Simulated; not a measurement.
# Bilayer T-PbI2: surface electronic structure, part 4 of 4

Aim: the bands that angle-resolved photoemission would see on bilayer T-PbI2, and the vacuum level.

DFT, PBEsol, plane-wave PAW, default files, scalar-relativistic (the session's first sound run).

So far, gap on the k-mesh (eV): step 2 (the crystal that the slab is cut from) 2.12.

**5. With spin–orbit coupling**

This step: DFT, PBEsol, plane-wave PAW, default files, with spin-orbit coupling.

Spin–orbit coupling splits and shifts levels of heavy atoms, so the bands are solved again with spinors.

input.yaml reads:

```yaml
crystal:
  lattice:
    - [4.4410408264, 0.0, 0.0]
    - [-2.2205204132, 3.8460541749, 0.0]
    - [0.0, 0.0, 25.67481]
  atoms:
    - { symbol: I, position: [0.3333333333, 0.6666666667, 0.7056586523] }
    - { symbol: Pb, position: [0.0, 0.0, 0.6316781256] }
    - { symbol: I, position: [0.6666666667, 0.3333333333, 0.5579584282] }
    - { symbol: I, position: [0.3333333333, 0.6666666667, 0.4420415718] }
    - { symbol: Pb, position: [0.0, 0.0, 0.3683218744] }
    - { symbol: I, position: [0.6666666667, 0.3333333333, 0.2943413477] }
kpoints:
  mp_grid: { grid: [6, 6, 1] }
  band_path:
    path:
      - [0.3333333333333, 0.3333333333333, 0.0]
      - [0.0, 0.0, 0.0]
      - [0.5, 0.0, 0.0]
      - [0.3333333333333, 0.3333333333333, 0.0]
    npoints: 20
scf:
  occupations: { method: fermi_dirac, width: 0.02 }
  n_extra_bands: 28
hamiltonian:
  xc: pbesol
  pseudopotentials: { kind: paw_fr }
output:
  forces: true
  write_potential: true
  volumetric_format: []
  fatbands: true
magnetization:
  noncollinear: true
  spin_orbit: true
```

Run with:

```bash
$ dft run input.yaml --threads 4 --pin off --max-ram 12288MiB --backend cpu --events-out ev --progress --plain --runs-dir out
```

Numbers of over 12 decimals in the logs are rounded to 6 here.

The log of the run:

```text
[...]
non-collinear run that drives no moment, with spin-orbit: no starting moment large enough to seed its density (crystal.atoms[].spin), no starting occupations that ask for one, no magnetisation constraint and no magnetic field, so the semilocal B_xc is pinned to zero
Crystal: 6 atoms, lattice volume = 438.538 Å³
Basis set: ecut = 420 eV, 8647 PW (Γ), exchange–correlation on 60×60×360 points (8 copies of the dense FFT grid, shifted against one another)
Bands: 124, of which v1, the nominal top of the filled ones, is band 96 counted from 1 (95 counted from 0)
Symmetry: 12 space group operations + 12 with time reversal
[...]
k-points: 7 of 36
Projection manifold: j_resolved (fully-relativistic pseudo-atomic orbitals)
[...]
SCF iter   1: F=—  HF=-53329.956973 eV  |F-HF|=—  |Δ(HF+E_count)|=         —  Δρ=9.47e-3  dr2=9.06e-1  dr2_m=0.00e0 (ungated)  ethr=9.37e-4  |M|=0.00e0 ∫|m|=0.00e0 μB  |m|>n=0.0e0 m-floor=0.0e0 τ_xc=0.0e0  β_m=0.30  ⟨swp⟩=8.4  Hψ=2978  notcnv=0  defer=6
[...]
spin=Noncollinear: Resta preconditioning applied to the charge; magnetization (m_x, m_y, m_z) channels mix plain (no charge-response kernel on spin).
SCF iter   2: F=—  HF=-53329.773289 eV  |F-HF|=—  |Δ(HF+E_count)|=   1.84e-1  Δρ=5.90e-3  dr2=2.47e-1  dr2_m=0.00e0 (ungated)  ethr=9.37e-4  |M|=0.00e0 ∫|m|=0.00e0 μB  |m|>n=0.0e0 m-floor=0.0e0 τ_xc=0.0e0  β_m=0.46  ⟨swp⟩=3.0  Hψ=562  notcnv=0  defer=110
[...]
SCF iter   8: F=-53329.727171 eV  HF=-53329.727171 eV  |F-HF|=4.98e-8  |Δ(HF+E_count)|=   1.45e-6  Δρ=4.18e-6  dr2=8.69e-8  dr2_m=0.00e0 (ungated)  ethr=1.04e-10  |M|=0.00e0 ∫|m|=0.00e0 μB  |m|>n=0.0e0 m-floor=0.0e0 τ_xc=0.0e0  ⟨swp⟩=21.0  Hψ=4514  notcnv=0
SCF 1 converged in 8 iterations: F = -53329.727171 eV  dr2 = 8.69e-8
[...]
SCF converged after 8 iterations
Magnetization: |M| = 0.0000 μB,  M = (+0.0000, +0.0000, +0.0000) μB
Absolute magnetization: 0.0000 μB (∫|m|)
  site 0: m = (+0.0000, +0.0000, +0.0000) μB, |m| = 0.0000 μB  (R = 1.32 Å)
  site 1: m = (+0.0000, +0.0000, +0.0000) μB, |m| = 0.0000 μB  (R = 1.31 Å)
  site 2: m = (+0.0000, +0.0000, +0.0000) μB, |m| = 0.0000 μB  (R = 1.31 Å)
  site 3: m = (+0.0000, +0.0000, +0.0000) μB, |m| = 0.0000 μB  (R = 1.31 Å)
  site 4: m = (+0.0000, +0.0000, +0.0000) μB, |m| = 0.0000 μB  (R = 1.31 Å)
  site 5: m = (+0.0000, +0.0000, +0.0000) μB, |m| = 0.0000 μB  (R = 1.32 Å)
Free energy (F): -53329.727171 eV
[...]
Internal energy: -53329.727171 eV  (E = F + TS)
E sigma→0 (E₀):  -53329.727171 eV
Fermi energy:    1.242652 eV
[...]
--- Forces (eV/Å), atoms counted from 1 ---
  atom   1  I      0.00000000    -0.00000000     0.08573641
  atom   2  Pb     0.00000000     0.00000000     0.05656260
  atom   3  I      0.00000000     0.00000000    -0.01079880
  atom   4  I      0.00000000    -0.00000000     0.01079880
  atom   5  Pb    -0.00000000    -0.00000000    -0.05656260
  atom   6  I     -0.00000000     0.00000000    -0.08573641
  max |Σ_I F_I| component: 1.39e-17 eV/Å
--- Band table (eV; the first three rows and the last of 7) ---
  k-point 0: bands = [... 92 lower, -0.0595, -0.0595, 0.4970, 0.4970, 1.9875, 1.9875, 2.1358, 2.1358, ... 24 higher]
  k-point 1: bands = [... 92 lower, 0.1679, 0.1679, 0.3992, 0.3992, 2.4621, 2.4621, 2.7016, 2.7016, ... 24 higher]
  k-point 2: bands = [... 92 lower, -0.1812, -0.1812, 0.1258, 0.1258, 2.7746, 2.7746, 3.0656, 3.0656, ... 24 higher]
  k-point 6: bands = [... 92 lower, -0.3115, -0.3115, 0.1838, 0.1838, 3.0981, 3.0981, 3.7142, 3.7142, ... 24 higher]
```

It took 3 min on 4 threads of Intel Xeon 6975P-C (Granite Rapids), shared host; peak memory 4.9 GiB.

Numbers from this step:

- free energy: -53329.7272 eV
- Fermi energy: 1.243 eV
- gap on the k-mesh: 1.491 eV
- gap on the path: 1.490 eV
- least direct gap on the path: 1.490 eV
- valence top on path: 0 eV
- ionisation potential, upper face: 5.840 eV
- upper vacuum level less the lowest empty level (Kohn–Sham affinity): 4.350 eV
- ionisation potential, lower face: 5.840 eV

Electronic bands along the path, in eV, zero at the valence-band maximum; v1 is the highest filled band, c1 the lowest empty one:

| point | v4 | v3 | v2 | v1 | c1 | c2 | c3 | c4 |
| --- | --- | --- | --- | --- | --- | --- | --- | --- |
| K | -0.81 | -0.81 | -0.31 | -0.31 | 2.60 | 2.60 | 3.22 | 3.22 |
| Γ | -0.56 | -0.56 | 0.00 | 0.00 | 1.49 | 1.49 | 1.64 | 1.64 |
| M | -0.90 | -0.90 | -0.50 | -0.50 | 2.35 | 2.35 | 2.55 | 2.55 |
| K | -0.81 | -0.81 | -0.31 | -0.31 | 2.60 | 2.60 | 3.22 | 3.22 |

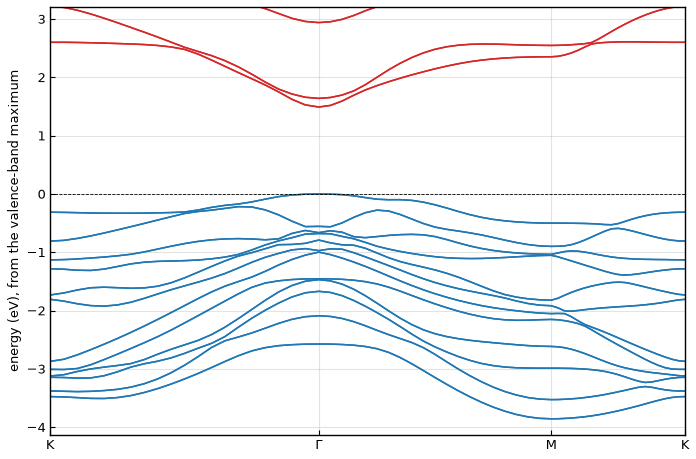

Electronic bands along the path; lines of filled and empty bands in two colours.

Side by side:

| quantity | this run | base run | difference |
| --- | --- | --- | --- |
| ionisation potential, upper face (eV) | 5.8403 | 6.0497 | -0.209 |
| upper vacuum level less the lowest empty level (Kohn–Sham affinity) (eV) | 4.3498 | 3.7558 | 0.594 |
| gap on the k-mesh (eV) | 1.4905 | 2.2939 | -0.803 |

The two runs differ clearly in the gap on the k-mesh: 1.49 eV against 2.29 eV.

**6. Density and potential on the grid**

This step: DFT, PBEsol, plane-wave PAW, default files, scalar-relativistic.

The density, the localisation function and the potential are written on the grid, to look at the bonding.

Changes to input.yaml since step 5:

```diff
@@ -14,22 +14,13 @@
   mp_grid: { grid: [6, 6, 1] }
-  band_path:
-    path:
-      - [0.3333333333333, 0.3333333333333, 0.0]
-      - [0.0, 0.0, 0.0]
-      - [0.5, 0.0, 0.0]
-      - [0.3333333333333, 0.3333333333333, 0.0]
-    npoints: 20
 scf:
   occupations: { method: fermi_dirac, width: 0.02 }
-  n_extra_bands: 28
+  n_extra_bands: 8
 hamiltonian:
   xc: pbesol
-  pseudopotentials: { kind: paw_fr }
+  pseudopotentials: { kind: paw }
 output:
   forces: true
+  write_density: true
   write_potential: true
-  volumetric_format: []
-  fatbands: true
-magnetization:
-  noncollinear: true
-  spin_orbit: true
+  elf: true
+  volumetric_format: npy
```

The log of the run:

```text
[...]
Crystal: 6 atoms, lattice volume = 438.538 Å³
Basis set: ecut = 420 eV, 8647 PW (Γ), exchange–correlation on 60×60×360 points (8 copies of the dense FFT grid, shifted against one another)
Bands: 56, of which v1, the nominal top of the filled ones, is band 48 counted from 1 (47 counted from 0)
Symmetry: 12 space group operations
[...]
k-points: 7 of 36
[...]
SCF iter   1: F=—  HF=-53242.635226 eV  |F-HF|=—  |Δ(HF+E_count)|=         —  Δρ=1.61e-3  dr2=3.69e-2  ethr=1.77e-3  ⟨swp⟩=12.6  Hψ=2007  notcnv=0
[...]
SCF iter   7: F=-53242.630188 eV  HF=-53242.630187 eV  |F-HF|=2.23e-7  |Δ(HF+E_count)|=   9.87e-7  Δρ=4.57e-6  dr2=9.51e-8  ethr=1.04e-10  ⟨swp⟩=17.6  Hψ=3340  notcnv=0
SCF 1 converged in 7 iterations: F = -53242.630188 eV  dr2 = 9.51e-8
[...]
SCF converged after 7 iterations
Free energy (F): -53242.630188 eV
[...]
Internal energy: -53242.630188 eV  (E = F + TS)
E sigma→0 (E₀):  -53242.630188 eV
Fermi energy:    1.466183 eV
[...]
--- Forces (eV/Å), atoms counted from 1 ---
  atom   1  I      0.00000000    -0.00000000     0.06969530
  atom   2  Pb     0.00000000     0.00000000     0.05557738
  atom   3  I     -0.00000000     0.00000000     0.01702941
  atom   4  I      0.00000000    -0.00000000    -0.01702941
  atom   5  Pb    -0.00000000    -0.00000000    -0.05557738
  atom   6  I      0.00000000     0.00000000    -0.06969530
  max |Σ_I F_I| component: 2.46e-18 eV/Å
--- Band table (eV; the first three rows and the last of 7) ---
  k-point 0: bands = [... 44 lower, -0.4651, -0.3952, -0.3952, 0.3154, 2.6093, 2.7914, 3.5803, 3.5803, ... 4 higher]
  k-point 1: bands = [... 44 lower, -0.5485, -0.3722, 0.0656, 0.2643, 3.0840, 3.3411, 3.6655, 3.8046, ... 4 higher]
  k-point 2: bands = [... 44 lower, -0.7183, -0.4614, -0.3834, -0.0438, 3.1719, 3.4818, 4.0165, 4.1031, ... 4 higher]
  k-point 6: bands = [... 44 lower, -0.6932, -0.6932, -0.3829, 0.0986, 3.6591, 3.6591, 4.2743, 4.2743, ... 4 higher]
```

Elapsed: 1.8 s, on 4 threads; peak memory 1 GiB.

This step gave:

* free energy: -53242.6302 eV
* Fermi energy: 1.466 eV
* gap on the k-mesh: 2.294 eV
* ionisation potential, upper face: 6.050 eV
* upper vacuum level less the lowest empty level (Kohn–Sham affinity): 3.756 eV
* ionisation potential, lower face: 6.050 eV

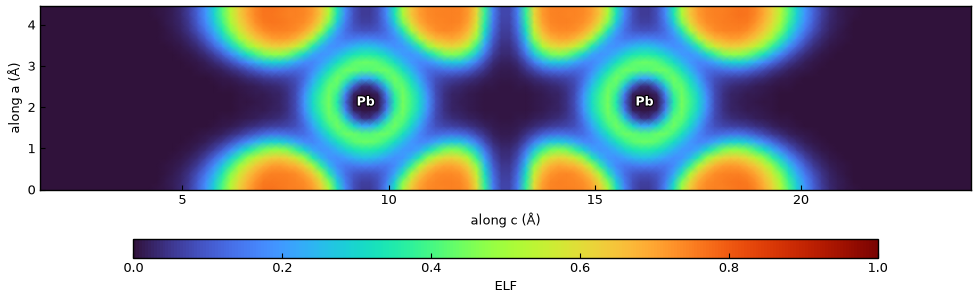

ELF in the ca plane at fractional y = 0.000, with atoms of Pb within 0.2 Å of it. It is the smooth field of the valence electrons, not physical close to the nuclei. The map starts off the cell's origin, so that atoms lie inside it. The far vacuum is left out of the map.

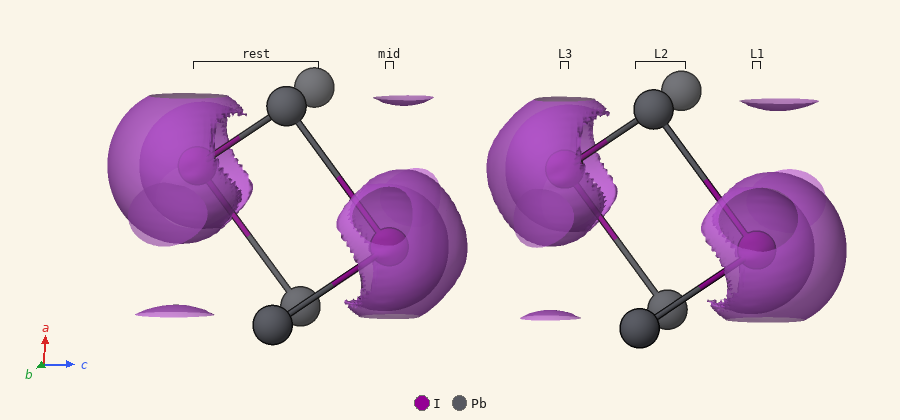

Surface of ELF = 0.72.

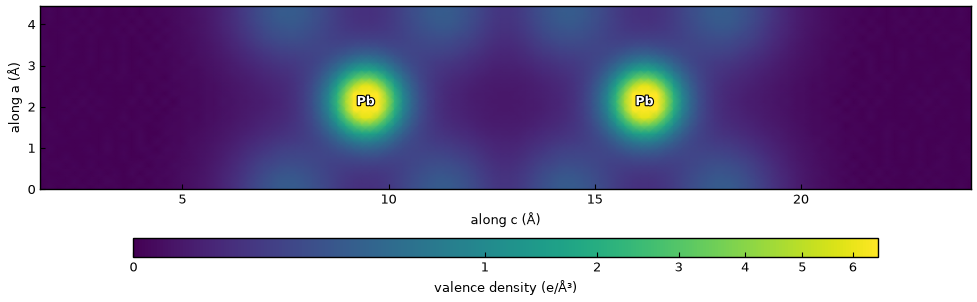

Valence density in the ca plane at fractional y = 0.000, with atoms of Pb within 0.2 Å of it. It is the smooth field of the valence electrons, not physical close to the nuclei. The map starts off the cell's origin, so that atoms lie inside it. The colour scale is stretched toward low values. The far vacuum is left out of the map.

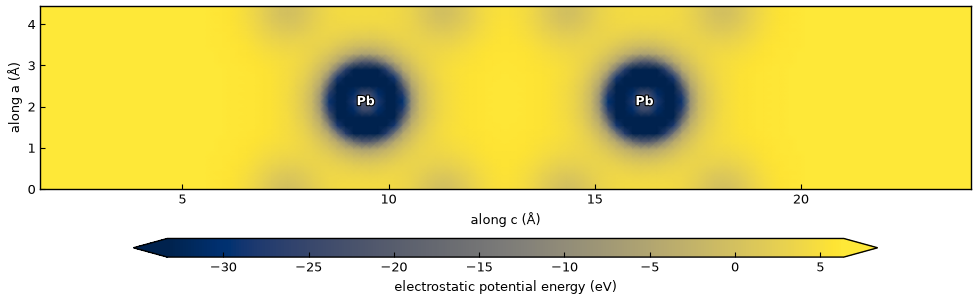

Electrostatic potential energy in the ca plane at fractional y = 0.000, with atoms of Pb within 0.2 Å of it. With pseudopotentials it is smooth inside the atoms' cores, unlike the true potential. The map starts off the cell's origin, so that atoms lie inside it. The far vacuum is left out of the map.

**7. Spin texture**

This step: DFT, PBEsol, plane-wave PAW, default files, with spin-orbit coupling.

Spinor states on a small grid round the zone centre. With an inversion centre and no moments every level is a pair of opposite spins, so no net spin is expected.

Changes to input.yaml since step 6:

```diff
@@ -14,13 +14,27 @@
   mp_grid: { grid: [6, 6, 1] }
+  band_path:
+    path:
+      - [-0.2827254, -0.1034847, 0.0]
+      - [-0.2120441, -0.1388254, 0.0]
+      - [-0.1413627, -0.1741661, 0.0]
+      - [-0.0706814, -0.2095067, 0.0]
+      - [0.0, -0.2448474, 0.0]
+      - [0.0706814, -0.2801881, 0.0]
+      # [... 73 more points ...]
+      - [0.2120441, 0.1388254, 0.0]
+      - [0.2827254, 0.1034847, 0.0]
+    npoints: 1
 scf:
   occupations: { method: fermi_dirac, width: 0.02 }
-  n_extra_bands: 8
+  n_extra_bands: 28
 hamiltonian:
   xc: pbesol
-  pseudopotentials: { kind: paw }
+  pseudopotentials: { kind: paw_fr }
 output:
   forces: true
-  write_density: true
   write_potential: true
-  elf: true
-  volumetric_format: npy
+  volumetric_format: []
+  fatbands: true
+magnetization:
+  noncollinear: true
+  spin_orbit: true
```

The log of the run:

```text
[...]
Crystal: 6 atoms, lattice volume = 438.538 Å³
Basis set: ecut = 420 eV, 8647 PW (Γ), exchange–correlation on 60×60×360 points (8 copies of the dense FFT grid, shifted against one another)
Bands: 124, of which v1, the nominal top of the filled ones, is band 96 counted from 1 (95 counted from 0)
Symmetry: 12 space group operations + 12 with time reversal
[...]
k-points: 7 of 36
Projection manifold: j_resolved (fully-relativistic pseudo-atomic orbitals)
[...]
SCF iter   8: F=-53329.727171 eV  HF=-53329.727171 eV  |F-HF|=4.98e-8  |Δ(HF+E_count)|=   1.45e-6  Δρ=4.18e-6  dr2=8.69e-8  dr2_m=0.00e0 (ungated)  ethr=1.04e-10  |M|=0.00e0 ∫|m|=0.00e0 μB  |m|>n=0.0e0 m-floor=0.0e0 τ_xc=0.0e0  ⟨swp⟩=21.0  Hψ=4514  notcnv=0
SCF 1 converged in 8 iterations: F = -53329.727171 eV  dr2 = 8.69e-8
[...]
SCF converged after 8 iterations
Magnetization: |M| = 0.0000 μB,  M = (+0.0000, +0.0000, +0.0000) μB
Absolute magnetization: 0.0000 μB (∫|m|)
  site 0: m = (+0.0000, +0.0000, +0.0000) μB, |m| = 0.0000 μB  (R = 1.32 Å)
  site 1: m = (+0.0000, +0.0000, +0.0000) μB, |m| = 0.0000 μB  (R = 1.31 Å)
  site 2: m = (+0.0000, +0.0000, +0.0000) μB, |m| = 0.0000 μB  (R = 1.31 Å)
  site 3: m = (+0.0000, +0.0000, +0.0000) μB, |m| = 0.0000 μB  (R = 1.31 Å)
  site 4: m = (+0.0000, +0.0000, +0.0000) μB, |m| = 0.0000 μB  (R = 1.31 Å)
  site 5: m = (+0.0000, +0.0000, +0.0000) μB, |m| = 0.0000 μB  (R = 1.32 Å)
Free energy (F): -53329.727171 eV
[...]
Internal energy: -53329.727171 eV  (E = F + TS)
E sigma→0 (E₀):  -53329.727171 eV
Fermi energy:    1.242652 eV
[...]
--- Forces (eV/Å), atoms counted from 1 ---
  atom   1  I      0.00000000    -0.00000000     0.08573641
  atom   2  Pb     0.00000000     0.00000000     0.05656260
  atom   3  I      0.00000000     0.00000000    -0.01079880
  atom   4  I      0.00000000    -0.00000000     0.01079880
  atom   5  Pb    -0.00000000    -0.00000000    -0.05656260
  atom   6  I     -0.00000000     0.00000000    -0.08573641
  max |Σ_I F_I| component: 1.39e-17 eV/Å
--- Band table (eV; the first three rows and the last of 7) ---
  k-point 0: bands = [... 92 lower, -0.0595, -0.0595, 0.4970, 0.4970, 1.9875, 1.9875, 2.1358, 2.1358, ... 24 higher]
  k-point 1: bands = [... 92 lower, 0.1679, 0.1679, 0.3992, 0.3992, 2.4621, 2.4621, 2.7016, 2.7016, ... 24 higher]
  k-point 2: bands = [... 92 lower, -0.1812, -0.1812, 0.1258, 0.1258, 2.7746, 2.7746, 3.0656, 3.0656, ... 24 higher]
  k-point 6: bands = [... 92 lower, -0.3115, -0.3115, 0.1838, 0.1838, 3.0981, 3.0981, 3.7142, 3.7142, ... 24 higher]
```

Wall time 3.7 min (4 threads); peak memory 5.4 GiB; 15 min of CPU time.

This step gave:

- free energy: -53329.7272 eV
- Fermi energy: 1.243 eV
- gap on the k-mesh: 1.491 eV
- ionisation potential, upper face: 5.840 eV
- upper vacuum level less the lowest empty level (Kohn–Sham affinity): 4.350 eV
- ionisation potential, lower face: 5.840 eV

The spin that the program lists for each member of a degenerate pair is arbitrary, and the pair's sum vanishes, so no texture is drawn.

**8. Results**

```
ionisation potential          : 6.05 eV
electron affinity (Kohn–Sham) : 3.76 eV
```

What this shows: The valence top of bilayer T-PbI2 lies 6.05 eV below the vacuum and the lowest empty level 3.76 eV without spin–orbit coupling (5.84 and 4.35 eV with it). The gap on the path is nearly direct (the least direct gap, at Γ, is within 0.03 eV); with spin–orbit coupling it is direct at Γ, 1.49 eV. The scalar-relativistic gap is 0.18 eV wider than in the crystal as given, the usual direction, since the bands that disperse along the stacking narrow in few sheets; relaxation of the sheet may add to it. At 21.2 eV the valence spectrum has its highest listed peaks within 10.1 eV at 0.3 eV (I 5p), 1.0 eV (I 5p), 1.4 eV (I 5p), 1.9 eV (I 5p) and 2.4 eV (I 5p). At 1486.7 eV the valence spectrum has its highest listed peaks within 13 eV at 1.0 eV (I 5p), 1.4 eV (I 5p), 1.9 eV (I 5p), 2.4 eV (I 5p) and 11.6 eV (I 5s), and the deeper Pb 5d line at 16.0 eV is higher still (without the spin–orbit splitting that a measurement shows). The shell named is the one with most of the intensity, cross sections included, not always the one with most states there. With spin-orbit coupling on, the ionisation potential moves from 6.05 to 5.84 eV. Semilocal functionals put filled localised shells such as Pb 5d too near the top of the filled states. The affinity uses the Kohn–Sham gap, which is too small, so the true affinity is lower and the true ionisation potential usually higher.

[Logs are printed without paths, hosts, clocks, repeated set-up lines and the standing remarks that a program may print on its own settings, such as how far it seeks lower states.]

[Hosts, paths, dates, database ids (printed as entryN), source tags and the programs' standing remarks are cut or masked in the printed files.]

[Maps of the electrostatic potential energy from the program leave out the sawtooth potential of an applied field or a dipole correction, so their vacuum need not be flat; work functions include it.]
